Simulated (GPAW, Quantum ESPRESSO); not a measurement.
# O K-edge XANES of SrCoO3 (Pm-3m), part 2 of 4

Do two independent programs agree on the O K edge of SrCoO3 (Pm-3m)? The same cell and functional are run with XSpectra and with GPAW.

Quantum ESPRESSO 7.5 and GPAW 26.7.0; core-hole supercells, plane-wave PAW LDA.

So far. Step 2 (The field without a hole (Quantum ESPRESSO)): The mesh shows no gap, so the system is treated as a metal and the core electron is put at the Fermi level (neutral cell). Step 3 (Spectrum without a core hole, O atom 3 (Quantum …): Main maxima below 24 eV (height): 0.3 eV (1.82), 2.0 eV (1.23), 9.1 eV (1.60), 14.8 eV (2.07), 16.3 eV (1.97) and 22.8 eV (1.21).

### 6. The atom with a core hole (Quantum ESPRESSO)

Level of this step: all-electron atom with a core hole and its PAW potential, LDA, scalar-relativistic (Quantum ESPRESSO).

The final state has one core electron fewer, so a PAW data set is made for an atom with that hole.

Contents of O.lda-n-kjpaw-1sch.ld1.in:

```
&input
   title='O', zed=8., rel=1, iswitch=3, dft='PZ',
   config='1s1 2s2 2p5'
/
&inputp
   file_pseudopw='O.lda-n-kjpaw-1sch.UPF', author='',
   lpaw=.true.,
   pseudotype=3,
   lloc=-1,
   rcloc=1.1,
   which_augfun='PSQ',
   rmatch_augfun_nc=.true.,
   nlcc=.true.,
   new_core_ps=.true.,
   rcore=0.7,
   tm=.true.,
   zval=7,
   lgipaw_reconstruction=.true., use_paw_as_gipaw=.true.
/
4
2S  1  0  2.00  0.00  1.00  1.30  0.0
2S  1  0  0.00  1.00  1.00  1.30  0.0
2P  2  1  5.00  0.00  0.90  1.35  0.0
2P  2  1  0.00  0.05  0.90  1.35  0.0
```

Command:

```bash
> ld1.x < O.lda-n-kjpaw-1sch.ld1.in > O.lda-n-kjpaw-1sch.ld1.out
```

Log:

```text
     [... banner and references ...]
PAW data will be used for GIPAW calculation
     --------------------------- All-electron run ----------------------------

     O
     scalar relativistic calculation

     atomic number is  8.00
     dft =PZ   lsd =0 sic =0 latt =0  beta=0.20 tr2=1.0E-14
     Exchange-correlation= PZ
                           (   1   1   0   0   0   0   0)
     mesh =1095 r(mesh) =  99.04343 a.u. xmin = -7.00 dx = 0.01250
     1 Ry =  13.60569312 eV, c = 137.03599908

     n l     nl                  e(Ry)          e(Ha)          e(eV)
     1 0     1S 1( 1.00)       -41.9355       -20.9678      -570.5619
     2 0     2S 1( 2.00)        -1.9275        -0.9637       -26.2246
     2 1     2P 1( 5.00)        -0.8665        -0.4332       -11.7888

     final scf error:  4.0E-15 reached in  24 iterations

     Etot =    -110.050736 Ry,     -55.025368 Ha,   -1497.316544 eV

     Ekin =     109.503055 Ry,      54.751527 Ha,    1489.864957 eV
     Encl =    -270.735536 Ry,    -135.367768 Ha,   -3683.544616 eV
     Eh   =      63.959833 Ry,      31.979916 Ha,     870.217855 eV
     Exc  =     -12.778088 Ry,      -6.389044 Ha,    -173.854739 eV

     normalization and overlap integrals

     s(1S/1S) =  1.000000  <r> =   0.1934  <r2> =    0.0503  r(max) =   0.1266
     s(1S/2S) = -0.000240
     s(2S/2S) =  1.000000  <r> =   1.0741  <r2> =    1.4086  r(max) =   0.8151
     s(2P/2P) =  1.000000  <r> =   1.0981  <r2> =    1.6070  r(max) =   0.7104

     ------------------------ End of All-electron run ------------------------

     --------------------- Generating PAW atomic setup --------------------

      Generating local potential from pseudized AE potential:
      Matching radius rcloc =   1.1000

[...]
(   1   1   0   0   0   0   0)
     mesh =1095 r(mesh) =  99.04343 a.u. xmin = -7.00 dx = 0.01250
     1 Ry =  13.60569312 eV, c = 137.03599908

     n l     nl                  e(Ry)          e(Ha)          e(eV)
[...]
final scf error:  4.0E-15 reached in  24 iterations

     Etot =    -110.050736 Ry,     -55.025368 Ha,   -1497.316544 eV

     Ekin =     109.503055 Ry,      54.751527 Ha,    1489.864957 eV
     Encl =    -270.735536 Ry,    -135.367768 Ha,   -3683.544616 eV
     Eh   =      63.959833 Ry,      31.979916 Ha,     870.217855 eV
     Exc  =     -12.778088 Ry,      -6.389044 Ha,    -173.854739 eV

     normalization and overlap integrals

     s(1S/1S) =  1.000000  <r> =   0.1934  <r2> =    0.0503  r(max) =   0.1266
     s(1S/2S) = -0.000240
     s(2S/2S) =  1.000000  <r> =   1.0741  <r2> =    1.4086  r(max) =   0.8151
     s(2P/2P) =  1.000000  <r> =   1.0981  <r2> =    1.6070  r(max) =   0.7104

     ------------------------ End of All-electron run ------------------------

     ---------------------- Testing the pseudopotential ----------------------

     O
     scalar relativistic calculation

     atomic number is  8.00   valence charge is  7.00
     dft = SLA  PZ   NOGX NOGC   lsd =0 sic =0 latt =0  beta=0.20 tr2=1.0E-14
     mesh =1095 r(mesh) =  99.04343 xmin = -7.00 dx = 0.01250

     n l     nl             e AE (Ry)        e PS (Ry)    De AE-PS (Ry)
     1 0     2S   1( 2.00)       -1.92747       -1.92748        0.00000
     2 1     2P   1( 5.00)       -0.86646       -0.86647        0.00001

     eps = 5.7E-18  iter =  4

     Etot =    -110.050736 Ry,     -55.025368 Ha,   -1497.316544 eV
     Etotps =   -50.907907 Ry,     -25.453954 Ha,    -692.637362 eV

     Ekin =      48.297585 Ry,      24.148792 Ha,     657.122117 eV
     Encl =    -128.150435 Ry,     -64.075217 Ha,   -1743.575486 eV
     Ehrt =      41.723026 Ry,      20.861513 Ha,     567.670689 eV
     Ecxc =     -12.778083 Ry,      -6.389042 Ha,    -173.854681 eV
     (Ecc =      -0.066544 Ry,      -0.033272 Ha,      -0.905381 eV)

     ---------------------- End of pseudopotential test ----------------------
```

Run time: 0.64 s. Hardware: 1 MPI rank of Arm Neoverse V1, shared host; peak memory 0.12 GiB.

Removing the core electron and adding it to the valence shell costs the free atom 530.6 eV.

### 7. Supercell with XCH, O atom 3 (Quantum ESPRESSO)

The holes are 5.4 Å apart. The excited electron is kept in the cell, where it fills the lowest empty states and screens the hole.

Contents of scf.in:

```
&control
   calculation='scf', prefix='x', pseudo_dir='../pp', outdir='tmp', tprnfor=.true.
/
&system
   ibrav=0, nat=10, ntyp=4, nbnd=50
   ecutwfc=50, ecutrho=360
   occupations='smearing', smearing='mv', degauss=0.015
   nspin=2
   starting_magnetization(2)=0.33
/
&electrons
   conv_thr=1.0e-07, electron_maxstep=120
   mixing_beta=0.3, mixing_mode='local-TF'
/
ATOMIC_SPECIES
Sr 1.0 Sr.lda-spn-kjpaw.UPF
Co 1.0 Co.lda-n-kjpaw.UPF
O0 1.0 O.lda-n-kjpaw-1sch.UPF
O 1.0 O.lda-n-kjpaw.UPF
CELL_PARAMETERS angstrom
  3.82890000 0.00000000 3.82890000
  0.00000000 3.82890000 3.82890000
  0.00000000 -3.82890000 3.82890000
ATOMIC_POSITIONS crystal
Sr   0.00000000 0.00000000 0.00000000
Sr   0.00000000 0.50000000 0.50000000
Co   0.50000000 0.25000000 0.75000000
Co   0.50000000 0.75000000 0.25000000
O0   0.50000000 0.00000000 0.00000000
O    0.50000000 0.50000000 0.50000000
O    0.00000000 0.50000000 0.00000000
O    0.00000000 0.00000000 0.50000000
O    0.50000000 0.00000000 0.50000000
O    0.50000000 0.50000000 0.00000000
K_POINTS automatic
7 7 7 0 0 0
```

Command:

```bash
> OMP_NUM_THREADS=1 mpirun --oversubscribe --bind-to none -np 4 pw.x -nk 4 -in scf.in > scf.out
```

Log:

```text
     [... banner and references ...]
[banner, memory and clock lines left out]
using ibrav=0 with symmetry is DISCOURAGED, use correct ibrav instead

     G-vector sticks info

     bravais-lattice index     =            0
     lattice parameter (alat)  =      10.2326  a.u.
     unit-cell volume          =     757.6152 (a.u.)^3
     number of atoms/cell      =           10
     number of atomic types    =            4
     number of electrons       =        75.00
     number of Kohn-Sham states=           50
     kinetic-energy cutoff     =      50.0000  Ry
     charge density cutoff     =     360.0000  Ry
     scf convergence threshold =      1.0E-07
     mixing beta               =       0.3000
     number of iterations used =            8  local-TF  mixing
     Exchange-correlation= SLA  PZ   NOGX NOGC
                           (   1   1   0   0   0   0   0)

     celldm(1)=  10.232645  celldm(2)=   0.000000  celldm(3)=   0.000000
     celldm(4)=   0.000000  celldm(5)=   0.000000  celldm(6)=   0.000000

     crystal axes: (cart. coord. in units of alat)
               a(1) = (   0.707107   0.000000   0.707107 )
               a(2) = (   0.000000   0.707107   0.707107 )
               a(3) = (   0.000000  -0.707107   0.707107 )

     reciprocal axes: (cart. coord. in units 2 pi/alat)
               b(1) = (  1.414214  0.000000 -0.000000 )
               b(2) = ( -0.707107  0.707107  0.707107 )
               b(3) = ( -0.707107 -0.707107  0.707107 )

     PseudoPot. #1 for Sr:     Pseudo is Projector augmented-wave + core cor, Zval = 10.0

[...]
k = 0.0000 0.0000 0.0000 (  4573 PWs)   bands (ev):

   -23.3148 -23.2273 -11.5427  -8.4867  -7.4629  -7.4629  -7.2178  -7.0605
    -5.7499  -5.7499  -5.6455  -5.3642  -5.3642  -5.3226   0.9999   2.9535
     3.0130   3.0130   3.5242   4.4680   4.5668   4.9421   4.9421   6.1256
     6.1256   6.6010   6.7601   6.7601   7.6301   7.6927   7.7077   7.8109
     8.1633   8.1633   8.8570   8.9006   8.9006   8.9438   8.9438   8.9626
    11.6581  12.2684  14.3137  14.3964  15.1674  16.0848  16.2023  16.2023
    17.1767  17.2547

     [... bands of 79 further k-points ...]

     the Fermi energy is     9.7211 ev

!    total energy              =   -1075.77914438 Ry
     total all-electron energy =    -19127.066864 Ry
     estimated scf accuracy    <          7.5E-09 Ry
     smearing contrib. (-TS)   =      -0.00211925 Ry
     internal energy E=F+TS    =   -1075.77702513 Ry

     The total energy is F=E-TS. E is the sum of the following terms:
     one-electron contribution =     -71.55208857 Ry
     hartree contribution      =     100.20568720 Ry
     xc contribution           =    -146.80293107 Ry
     ewald contribution        =    -376.69190838 Ry
     one-center paw contrib.   =    -580.93578432 Ry

     total magnetization       =     4.56 Bohr mag/cell
     absolute magnetization    =     4.62 Bohr mag/cell

     convergence has been achieved in  21 iterations

     Forces acting on atoms (cartesian axes, Ry/au):

     atom    1 type  1   force =    -0.00000000    0.00000000    0.00000000
     atom    2 type  1   force =    -0.00000000   -0.00000000    0.00000000
     atom    3 type  2   force =     0.00000000    0.10658958   -0.00000000
[...]
atom    9 type  4   force =    -0.00000000    0.00000000    0.00000000
     atom   10 type  4   force =     0.00000000   -0.00000000    0.00000000

     Total force =     0.150740     Total SCF correction =     0.000031

     XML data file, charge density, pseudopotentials, collected wavefunctions
```

Elapsed: 3.9 min, on 4 MPI ranks; peak memory 0.29 GiB; 16 min of CPU time.

Energy with the hole: -260237.002 eV, cores included.

### 8. Spectrum with XCH, O atom 3 (Quantum ESPRESSO)

The Lanczos recursion gives the spectrum without computing empty bands; each polarisation needs a run of its own on the full k mesh. xe0 is set between filled and empty states, and states below it are cut, here at the Fermi level, which holds the excited electron. The file of filecore holds the core orbital, taken from the hole-free data set.

Contents of xspectra.in:

```
&input_xspectra
   calculation='xanes_dipole', edge='K'
   prefix='x', outdir='tmp', xiabs=3, xe0=9.7211
   xonly_plot=.false., x_save_file='xanes.sav'
   xniter=3000, xcheck_conv=20, xerror=0.005
   xcoordcrys=.false., xepsilon(1)=1, xepsilon(2)=0, xepsilon(3)=0
/
&plot
   xnepoint=413, xemin=-10, xemax=45, terminator=.true., cut_occ_states=.true.
   xgamma=0.4
/
&pseudos
   filecore='../O.wfc'
/
&cut_occ
   cut_desmooth=0.1, cut_stepl=0.05, cut_stepu=0.05, cut_ierror=1e-5
/
8 8 8 0 0 0
```

xspectra_1.in, as its differences from xspectra.in of step 8:

```diff
@@ -5,3 +5,3 @@
    xniter=3000, xcheck_conv=20, xerror=0.005
-   xcoordcrys=.false., xepsilon(1)=1, xepsilon(2)=0, xepsilon(3)=0
+   xcoordcrys=.false., xepsilon(1)=0, xepsilon(2)=1, xepsilon(3)=0
 /
```

Command:

```bash
> OMP_NUM_THREADS=1 mpirun --oversubscribe --bind-to none -np 4 xspectra.x -nk 4 -in xspectra.in > xspectra.out
```

Log:

```text
     [... banner and references ...]
Reading input_file

     calculation: xanes_dipole

     xepsilon  [cartesian coordinates]:   1.000000   0.000000   0.000000

     xonly_plot: FALSE
        => complete calculation: Lanczos + spectrum plot

     filecore (core-wavefunction file): ../O.wfc

     main plot parameters:
        cut_occ_states: TRUE
        gamma_mode:  constant
        -> using xgamma [eV]:  0.40
        xemin [eV]: -10.00
        xemax [eV]:  45.00
        xnepoint:  413
        xe0 [eV]:   9.721100 (energy zero read in input file)

     WARNING: variable ef_r is obsolete

                      Reading SCF save directory: x.save

     tmp/x.save/

     Exchange-correlation= PZ
                           (   1   1   0   0   0   0   0)

     G-vector sticks info

                           Getting the Fermi energy

     From SCF save directory (spin polarized work):
        ehomo [eV]:   10.0851 (highest occupied level:max of up and down)
        elumo [eV]:   10.0915 (lowest occupied level:min of up and down)
        ef    [eV]:   10.0851

     -> ef (in eV) will be written in x_save_file

                           Energy zero of the spectrum

     -> ef will NOT be used as energy zero of the spectrum
       (because xe0 read in input file)

     G-vector sticks info

     bravais-lattice index     =            0
     lattice parameter (alat)  =      10.2326  a.u.
     unit-cell volume          =     757.6152 (a.u.)^3
     number of atoms/cell      =           10
     number of atomic types    =            4
     number of electrons       =        75.00
     number of Kohn-Sham states=           50
     kinetic-energy cutoff     =      50.0000  Ry
     charge density cutoff     =     360.0000  Ry
     Exchange-correlation= PZ
                           (   1   1   0   0   0   0   0)

     celldm(1)=  10.232645  celldm(2)=   0.000000  celldm(3)=   0.000000
     celldm(4)=   0.000000  celldm(5)=   0.000000  celldm(6)=   0.000000

     crystal axes: (cart. coord. in units of alat)
               a(1) = (   0.707107   0.000000   0.707107 )
               a(2) = (   0.000000   0.707107   0.707107 )
               a(3) = (   0.000000  -0.707107   0.707107 )

     reciprocal axes: (cart. coord. in units 2 pi/alat)
               b(1) = (  1.414214  0.000000 -0.000000 )
               b(2) = ( -0.707107  0.707107  0.707107 )
               b(3) = ( -0.707107 -0.707107  0.707107 )

     PseudoPot. #1 for Sr:     Pseudo is Projector augmented-wave + core cor, Zval = 10.0

     PseudoPot. #2 for Co:     Pseudo is Projector augmented-wave + core cor, Zval =  9.0

     ../pp/O.lda-n-kjpaw-1sch.UPF
     Pseudo is Projector augmented-wave + core cor, Zval =  7.0
     Shape of augmentation charge: PSQ
     Using radial grid of 1095 points,  4 beta functions with:
                l(1) =   0
                l(2) =   0
                l(3) =   1
                l(4) =   1
     Q(r) pseudized with 0 coefficients

     ../pp/O.lda-n-kjpaw.UPF
     Pseudo is Projector augmented-wave + core cor, Zval =  6.0
     Shape of augmentation charge: PSQ
     Using radial grid of 1095 points,  4 beta functions with:
                l(1) =   0
                l(2) =   0
                l(3) =   1
                l(4) =   1
     Q(r) pseudized with 0 coefficients

     atomic species   valence    mass     pseudopotential
     Sr               10.00     1.00000     Sr( 1.00)
     Co                9.00     1.00000     Co( 1.00)
     O0                7.00     1.00000     O ( 1.00)
     O                 6.00     1.00000     O ( 1.00)

     Starting magnetic structure
     atomic species   magnetization
     Sr              0.000
     Co              0.330
     O0              0.000
     O               0.000

     16 Sym. Ops., with inversion, found

   Cartesian axes

     site n.     atom                  positions (alat units)
         1        Sr     tau(   1) = (   0.0000000   0.0000000   0.0000000  )
         2        Sr     tau(   2) = (   0.0000000   0.0000000   0.7071068  )
[...]
6        O      tau(   6) = (   0.3535534   0.0000000   1.0606602  )
         7        O      tau(   7) = (   0.0000000   0.3535534   0.3535534  )
         8        O      tau(   8) = (   0.0000000  -0.3535534   0.3535534  )
         9        O      tau(   9) = (   0.3535534  -0.3535534   0.7071068  )
        10        O      tau(  10) = (   0.3535534   0.3535534   0.7071068  )

     number of k points=   512  Marzari-Vanderbilt smearing, width (Ry)=  0.0150

     Number of k-points >= 100: set verbosity='high' to print them.

     Dense  grid:    87555 G-vectors     FFT dimensions: (  64,  64,  64)

     Smooth grid:    36085 G-vectors     FFT dimensions: (  48,  48,  48)

     The potential is recalculated from file :
     tmp/x.save/charge-density

     Starting wfcs are   58 atomic wfcs
     Checking if some PAW data can be deallocated...

               Reading core wavefunction file for the absorbing atom

     ../O.wfc successfully read

                              Attributing the PAW radii
                     for the absorbing atom [units: Bohr radius]

        PAW proj 1: r_paw(l= 0)= 1.95  (1.5*r_cut)
        PAW proj 2: r_paw(l= 0)= 1.95  (1.5*r_cut)
        PAW proj 3: r_paw(l= 1)= 2.03  (1.5*r_cut)
        PAW proj 4: r_paw(l= 1)= 2.03  (1.5*r_cut)

        NB: The calculation will not necessary use all these r_paw values.
            - For a edge in the electric-dipole approximation,
              only the r_paw(l=1) values are used.
            - For a K edge in the electric-quadrupole approximation,
              only the r_paw(l=2) values are used.

            - For a L2 or L3 edge in the electric-quadrupole approximation,

              all projectors (s, p and d) are used.

                          Starting XANES calculation
                     in the electric dipole approximation

     Method of calculation based on the Lanczos recursion algorithm
        - STEP 1: Construction of a kpoint-dependent Lanczos basis,
          in which the Hamiltonian is tridiagonal (each 'iter'
          corresponds to the calculation of one more Lanczos vector)
        - STEP 2: Calculation of the cross-section as a continued fraction
          averaged over the k-points.

     ... Begin STEP 1 ...

        Radial transition matrix element(s) used in the calculation of the
        initial vector of the Lanczos basis (|tilde{phi}_abs> normalized)
        | For PAW proj. (l=1) #1: radial matrix element =   0.161351071
        | For PAW proj. (l=1) #2: radial matrix element =   0.207521030

NB: the   256 k-point are not all listed below because npool=  4
        |-------------------------------------------------------------
        ! k-point #     1:  ( 0.0000,  0.0000,  0.0000),  0.0020,   1
        |-------------------------------------------------------------
 okvan= T
        |   Norm of the initial Lanczos vector: 0.11109787E+00
        |   Estimated error at iter     20:   1.00556047
        |   Estimated error at iter     40:   0.71010300
        |   Estimated error at iter     60:   0.15839188
        |   Estimated error at iter     80:   0.13495674
        |   Estimated error at iter    100:   0.01767177
[...]
!   => CONVERGED at iter    140 with error=  0.00111793
        |-------------------------------------------------------------
        ! k-point #     2:  (-0.0884, -0.0884,  0.0884),  0.0020,   1
        |-------------------------------------------------------------
 okvan= T
        |   Norm of the initial Lanczos vector: 0.11107673E+00
[...]
!   => CONVERGED at iter    260 with error=  0.00446006
        |-------------------------------------------------------------
     [... 253 further k-points ...]
        ! k-point #   256:  (-0.7071, -0.0000,  1.2374),  0.0020,   1
        |-------------------------------------------------------------
 okvan= T
        |   Norm of the initial Lanczos vector: 0.11104044E+00
[...]
|   Estimated error at iter    120:   0.04665878
        |   Estimated error at iter    140:   0.02930580
        |   Estimated error at iter    160:   0.01932133
        !   => CONVERGED at iter    180 with error=  0.00426873

     Results of STEP 1 successfully written in x_save_file
     x_save_file name:
     ->  xanes.sav
     x_save_file version:  2

     ... End STEP 1 ...

     ... Begin STEP 2 ...

     The spectrum is calculated using the following parameters:
        xe0 [eV]:    9.7211
        the occupied states are elimintate from the spectrum
        xemin [eV]: -10.00
        xemax [eV]:  45.00
        xnepoint:  413
        constant broadening parameter [eV]:    0.400
        Core level energy [eV]:  -543.1
         (from electron binding energy of neutral atoms in X-ray data booklet)

     Cross-section successfully written in xanes.dat

     ... End STEP 2 ...

                                END JOB XSpectra
```

Elapsed: 13 min, on 4 MPI ranks; peak memory 0.17 GiB; 52 min of CPU time.

The O K spectrum, O atom 3, excited-electron core hole (neutral cell) (energy from the energy zero of the input (xe0, at the border of filled and empty states); intensity scaled to a mean of 1 over the first 20 eV; the points at xe0, where the cut of filled states can leave a spike, are interpolated):

```csv
E (eV),intensity
-2.0,0.05
-0.5,0.18
1.0,0.80
2.5,0.56
4.0,0.18
5.5,0.45
7.0,1.52
8.5,1.27
10.0,0.76
11.5,1.52
13.0,1.82
14.5,1.70
16.0,1.25
17.5,0.51
19.0,0.60
20.5,0.70
22.0,1.31
23.5,0.56
25.0,0.57
26.5,0.40
28.0,0.50
29.5,0.63
31.0,0.61
```

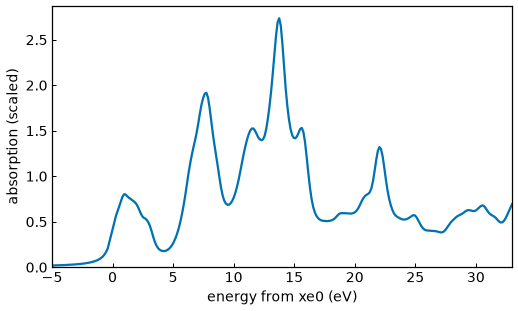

The O K edge, O atom 3, excited-electron core hole (neutral cell): main maxima at 7.8, 13.8 and 15.6 eV.

Main maxima below 24 eV (height): 0.9 eV (0.80), 7.8 eV (1.92), 11.6 eV (1.53), 13.8 eV (2.74), 15.6 eV (1.53) and 22.0 eV (1.32). 

The total-energy difference is 531.95 eV. One term is added: -8.83 eV, since the hole is spin-paired here and a spin-polarised one costs that much less in the free atom (computed apart). The photon energy is then 523.12 eV. The functional leaves an error in such absolute values: in the free atom LDA prices this hole 4.1 eV below PBE (computed apart), and PBE is itself good to a few eV.

(Continued in part 3 of 4.)

[Banner, clock and machine lines of the logs are left out without a mark of their own.]

[Logs are printed without paths, hosts, clocks, repeated set-up lines and the standing remarks that a program may print on its own settings, such as how far it seeks lower states.]

[Hosts, paths, dates, database ids (printed as entryN), source tags and the programs' standing remarks are cut or masked in the printed files.]

[Lists of maxima count a maximum above −3 eV only where it reaches 4 % of the highest in the window and stands out from its surroundings by 2 % of it (1.5 % where it reaches 55 %); shoulders and weaker maxima are passed over, and of the rest the first, up to two pre-edge ones and the few strongest are named.]
